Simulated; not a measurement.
Run report: Al$_{3}$Pd$_{2}$, single-point calculation

The run: single-point calculation of Al$_{3}$Pd$_{2}$ (P-3m1, 5 atoms in the cell). Method and program: DFT r2SCAN, scalar-relativistic, plane waves, PAW, no spin polarisation.

The structure derives from a Materials Project entry. It belongs to a series of runs on one base structure; here: structure listed in a database for this formula (P-3m1, No. 164). Figures and captions count atoms from 1; the log counts them from 0 in places.

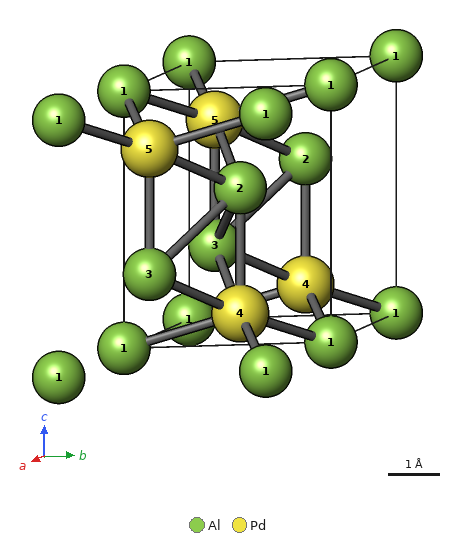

Figure 1. The input geometry (ball-and-stick view of the cell of the calculation, repeated 2 × 1 × 1, seen slightly off an axis; atoms are numbered from 1 in the order of the input).

Results in brief:

```json
{"quantity": "outcome", "value": "converged"}
{"quantity": "space group (tolerance 0.01 Å)", "value": "P-3m1 (164)"}
{"quantity": "electrons treated", "value": "45"}
{"quantity": "free energy", "value": "−15596.7772 eV"}
{"quantity": "Fermi energy", "value": "12.619 eV"}
{"quantity": "gap on the k-point mesh", "value": "none (metallic)"}
{"quantity": "pressure", "value": "0.07 GPa"}
{"quantity": "largest force (length of the vector)", "value": "0.044 eV/Å"}
{"quantity": "hardware", "value": "1 thread of Arm Neoverse V2, 24 GiB of memory available, shared host"}
{"quantity": "wall time", "value": "8.9 s"}
{"quantity": "peak memory", "value": "0.52 GiB"}
```

Input:
```yaml
crystal:
  lattice:
    - [4.2121535368, 0.0, 0.0]
    - [-2.1060767684, 3.6478319675, 0.0]
    - [0.0, 0.0, 5.17238445]
  atoms:
    - { symbol: Al, position: [0.0, 0.0, 0.0] }
    - { symbol: Al, position: [0.33333333, 0.66666667, 0.64492892] }
    - { symbol: Al, position: [0.66666667, 0.33333333, 0.35507108] }
    - { symbol: Pd, position: [0.33333333, 0.66666667, 0.1568725] }
    - { symbol: Pd, position: [0.66666667, 0.33333333, 0.8431275] }
basis:
  ecutwfc: 500
kpoints:
  mp_grid: { grid: [6, 6, 4] }
hamiltonian:
  xc: r2scan
scf:
  occupations: { method: gaussian, width: 0.1 }
  lower_state_search: "off"
output:
  forces: true
  stress: true
  eigenvalues: true
```

Launched with:
```bash
dft run input.yaml --threads 1 --pin off --max-ram 2560MiB --backend cpu --events-out ev --progress --plain --runs-dir out
```

What the program printed:
```
Engine: dft, aarch64-unknown-linux-gnu
Pseudopotentials: kind: paw
Pseudopotential: Al, paw, valence charge 3, recommended cutoff 500 eV (meta_gga), Al.paw
Pseudopotential: Pd, paw, valence charge 18, recommended cutoff 500 eV (meta_gga), Pd.paw
Functional definition: r2SCAN
  parameter k0 = 0.174
  parameter k1 = 0.065
  parameter a1 = 4.9479
  exchange = r2scan_x(k0 = k0, k1 = k1, a1 = a1)
  correlation = r2scan_c
Crystal: 5 atoms, lattice volume = 79.475 Å³
Basis set: ecut = 500 eV, 2029 PW (Γ), exchange–correlation on 128×128×160 points (64 copies of the dense FFT grid, shifted against one another)
Bands: 28, of which v1, the nominal top of the filled ones, is band 23 counted from 1 (22 counted from 0)
Symmetry: 12 space group operations
Space group: P-3m1 (ITA 164), of the structure as read, at distance tolerance 4.3e-5 Å
k-points: 24 of 144
Non-local potential: Al, projectors of the file, l = 0: 2, l = 1: 2, l = 2: 1
Non-local potential: Pd, projectors of the file, l = 0: 2, l = 1: 2, l = 2: 2, l = 3: 1
PAW form: soft (Blöchl's): semilocal exchange-correlation on the pseudo side does not see the compensation charge
PAW frozen core: Al, regenerated for the run's functional (the file was generated under x = pbe(κ = 0.804, μ = 0.2195149727645171), c = pbe(β = 0.06672455060314922))
PAW frozen core: Pd, regenerated for the run's functional (the file was generated under x = pbe(κ = 0.804, μ = 0.2195149727645171), c = pbe(β = 0.06672455060314922))
PAW one-centre angular grid: Al, 302 points (default); XC on 160 Gauss nodes
PAW one-centre angular grid: Pd, 590 points (default); XC on 160 Gauss nodes
Initial density: superposition of atomic densities (neutral atoms: chi_scale 0, normalization atom), corrected by the library's trained network
Initial wavefunctions: pseudopotential atomic-orbital guess
Functional: x = r2scan, c = r2scan; τ floored in thin density (d = 2e-4 eV/Å³)
SCF iter   1: F=-15596.716078 eV  HF=-15596.721440 eV  |F-HF|=5.36e-3  |Δ(HF+E_count)|=         —  Δρ=1.04e-2  dr2=1.02e-1  dr2_τ=4.32e-2  ethr=1.77e-3  ⟨swp⟩=6.3  Hψ=3178  notcnv=0
preconditioner: auto → Resta (q_TF=auto, 2.482 Å⁻¹)  ε∞=8.5  [insulator: Δε(μ)=0.308 eV  Ē_g=8.176 eV  σ=0.100 eV  W_gap=0.88  n_scr=22 (ndim 8)  ℏωp=22.4 eV  f_vac=0.002  D(μ)=1.05/eV (n_scr^D=2)  ε∞_Penn≈8.5]
SCF iter   2: F=-15596.774500 eV  HF=-15596.781389 eV  |F-HF|=6.89e-3  |Δ(HF+E_count)|=   5.99e-2  Δρ=5.72e-3  dr2=1.47e-2  dr2_τ=2.09e-3  ethr=2.28e-4  ⟨swp⟩=2.1  Hψ=1289  notcnv=0  defer=22
SCF iter   3: F=-15596.775580 eV  HF=-15596.778409 eV  |F-HF|=2.83e-3  |Δ(HF+E_count)|=   2.98e-3  Δρ=2.54e-3  dr2=5.58e-3  dr2_τ=1.27e-4  ethr=3.27e-5  ⟨swp⟩=2.0  Hψ=1236  notcnv=0  defer=22
SCF iter   4: F=-15596.777141 eV  HF=-15596.777157 eV  |F-HF|=1.61e-5  |Δ(HF+E_count)|=   1.25e-3  Δρ=4.48e-4  dr2=1.48e-4  dr2_τ=1.40e-5  ethr=1.24e-5  ⟨swp⟩=2.0  Hψ=1074  notcnv=0  defer=22
SCF iter   5: F=-15596.777159 eV  HF=-15596.777160 eV  |F-HF|=7.79e-7  |Δ(HF+E_count)|=   2.40e-6  Δρ=1.40e-4  dr2=1.84e-5  dr2_τ=3.00e-7  ethr=3.30e-7  ⟨swp⟩=2.0  Hψ=969  notcnv=0  defer=22
SCF iter   6: F=-15596.777162 eV  HF=-15596.777162 eV  |F-HF|=3.47e-9  |Δ(HF+E_count)|=   2.02e-6  Δρ=2.92e-5  dr2=1.27e-6  dr2_τ=2.42e-8  ethr=4.08e-8  ⟨swp⟩=2.3  Hψ=1051  notcnv=0  defer=22
SCF iter   7: F=-15596.777162 eV  HF=-15596.777162 eV  |F-HF|=3.92e-9  |Δ(HF+E_count)|=   3.02e-7  Δρ=6.67e-6  dr2=6.16e-8  dr2_τ=1.52e-9  ethr=2.22e-10  ⟨swp⟩=7.4  Hψ=3205  notcnv=0
SCF 1 converged in 7 iterations: F = -15596.777162 eV  dr2 = 6.16e-8
  greatest PAW one-centre occupation: 1.003 electrons in one spin orbital (limit 2), on the Pd atom at site 4 (counted from 0), in its partial waves of l = 0
SCF converged after 7 iterations
Free energy (F): -15596.777162 eV
Harris-Foulkes:  -15596.777162 eV  (|F-HF|=3.92e-9)
Internal energy: -15596.772276 eV  (E = F + TS)
E sigma→0 (E₀):  -15596.774719 eV
Entropy (-TS):   -0.004886 eV (-0.977 meV/atom)
Fermi energy:    12.619412 eV
--- Per-component energies (eV) ---
  E_band       = -555.505414
  E_kinetic    = 1103.301111
  E_local      = -6017.572332  (includes V_loc(G=0)·N_el)
  E_nonlocal   = 457.700406
  E_hartree    = 2565.461164
  E_xc         = -434.613006
  E_vxc        = -566.761627  (∫ρ·V_xc dr)
  E_paw        = -8961.456522  (= ΣΔE_a)
  E_vpaw       = -703.013134  (= ΣTr[D̂ρ^β])
  E_aug_tail   = 0.000212  (compensation charges beyond the density's cutoff)
  E_vtau       = 39.917068  (kinetic-family band-sum trace: ∫τ·v_τ [+ j·A + Jᵃ·Aᵃ] dr)
  E_ewald      = -4308.508811
  E_core_change = -1.084497  (= ΣΔE_core)
  E_smearing   = -0.004886  (= −TS)
  E_closure    = -0.000000  (closes the sum)
  Σ components = -15596.777162   (vs F -15596.777162, Δ=0.00e0)
--- Forces (eV/Å), atoms counted from 1 ---
  atom   1  Al    -0.00000000     0.00000000     0.00000000
  atom   2  Al    -0.00000000    -0.00000000     0.04428132
  atom   3  Al     0.00000000     0.00000000    -0.04428132
  atom   4  Pd     0.00000000     0.00000000     0.02132797
  atom   5  Pd    -0.00000000    -0.00000000    -0.02132797
  max |Σ_I F_I| component: 1.04e-17 eV/Å
--- Stress (GPa, compression-positive) ---
        1.001359      -0.000000      -0.000000
       -0.000000       1.001359      -0.000000
       -0.000000      -0.000000      -1.797174
  P = ⅓ Tr σ = 0.0685 GPa (0.685 kbar)
--- Band table (eV; the first three rows and the last of 24) ---
  k-point 0: bands = ["-75.4800", "-75.4667", "-40.4051", "-40.3779", "-40.3779", "-40.3591", "-40.3247", "-40.3247", "1.8593", "5.6551", "6.6638", "6.7231", "6.7231", "7.3922", "7.3922", "8.4490", "8.4490", "9.3292", "9.3292", "10.2048", "10.3226", "13.8842", "13.8842", "16.1708", "16.1708", "16.2659", "17.2138", "18.6388"]
  k-point 1: bands = ["-75.4800", "-75.4667", "-40.4048", "-40.3778", "-40.3778", "-40.3597", "-40.3247", "-40.3247", "2.2265", "4.9336", "6.6172", "6.6466", "6.6466", "7.3440", "7.3440", "8.6244", "8.6244", "8.9811", "9.3164", "9.3164", "13.0006", "14.2759", "14.2759", "15.9195", "16.2048", "16.2048", "17.1179", "17.7168"]
  k-point 2: bands = ["-75.4800", "-75.4667", "-40.4045", "-40.3778", "-40.3778", "-40.3604", "-40.3248", "-40.3248", "2.9652", "3.8219", "6.5819", "6.5819", "6.6593", "7.2883", "7.2883", "8.7325", "8.8773", "8.8773", "9.2173", "9.2173", "15.0220", "15.0220", "15.4694", "15.9059", "15.9059", "16.0097", "16.4796", "17.1463"]
  k-point 23: bands = ["-75.4733", "-75.4733", "-40.4043", "-40.4043", "-40.3884", "-40.3303", "-40.3303", "-40.3167", "5.5580", "6.1722", "6.1722", "6.5313", "6.5313", "7.0863", "7.8198", "7.8466", "7.8466", "8.6512", "9.2716", "9.2716", "9.8536", "10.0786", "10.0786", "12.1858", "17.6661", "19.0374", "19.0374", "20.2103"]
```
